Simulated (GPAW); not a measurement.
# MgO (Fm-3m): how ε∞ follows the gap

The empty bands of MgO (Fm-3m) are shifted up rigidly by Δ, and ε∞ is computed for each shift.

Cell: a, b, c = 2.982, 2.982, 2.982 Å (primitive vectors), 2 atoms.

Method: GPAW 26.7.0, PBE, RPA, k-mesh 17×17×17, local fields up to 70 eV, Lorentzian half width 0.12 eV.

Launch of the response step: `OMP_NUM_THREADS=1 python df.py`. The series took 3.8 min in all, its band step included, on 1 thread of Arm Neoverse N1 (shared host).

```
Δ (eV)     ε∞
  0.00  3.025
  0.25  2.981
  0.50  2.939
  0.75  2.899
  1.00  2.861
  1.50  2.790
  2.00      ?
  3.00  2.610
```

With one effective transition at E₀ and fixed dipole strength, ε∞ − 1 = A/(E₀ + Δ), so 1/(ε∞ − 1) is linear in Δ.

Working, on the rows shown:

| x = Δ (eV) | y = 1/(ε∞ − 1) |
| --- | --- |
| 0 | 0.493827 |
| 0.25 | 0.504796 |
| 0.5 | 0.51573 |
| 0.75 | 0.526593 |
| 1 | 0.537346 |
| 1.5 | 0.558659 |
| 3 | 0.621118 |

Means: x̄ = 1, ȳ = 0.53687. Σ(x − x̄)(y − ȳ) = 0.2596, Σ(x − x̄)² = 6.125. Slope = 0.2596 / 6.125 = 0.04239; intercept = ȳ − slope · x̄ = 0.49448. Turned back into ε∞, the line misses the rows shown by at most 0.0027.

Task: Fill in the last column of the withheld row.

Result: At x = 2 the line gives y = 0.57926, that is 2.726. The run gave 2.725, so the interpolation is off by 0.0014, 0.3 % of the range in the table.

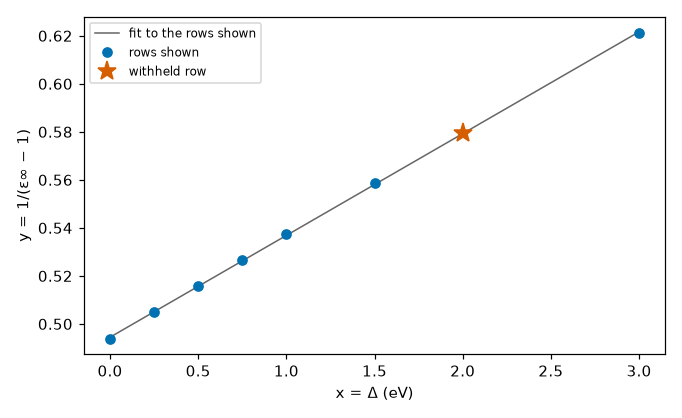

Refitted with all rows, the slope is 0.04245 and the intercept 0.49447. These give E₀ = intercept/slope = 11.6 eV, far above the least direct gap of 4.72 eV: most of the screening comes from transitions well over the edge. Over the first step ε∞ falls by 6 % per eV. The cell comes from an older database entry, whose edges can be off by a per cent or so. Excitons are left out; PBE gaps are as a rule too small. The values come from a sum over the points of one k-mesh and carry its error, which grows as the direct gap shrinks. This version of GPAW has incomplete matrix elements in the optical limit, which can lower ε − 1 by up to a tenth where first-row anions or d states rule. The local-field cutoff holds few shells of reciprocal vectors for this small cell, so ε∞ can read a few per cent high.

[Logs are printed without paths, hosts, clocks, repeated set-up lines and the standing remarks that a program may print on its own settings, such as how far it seeks lower states.]
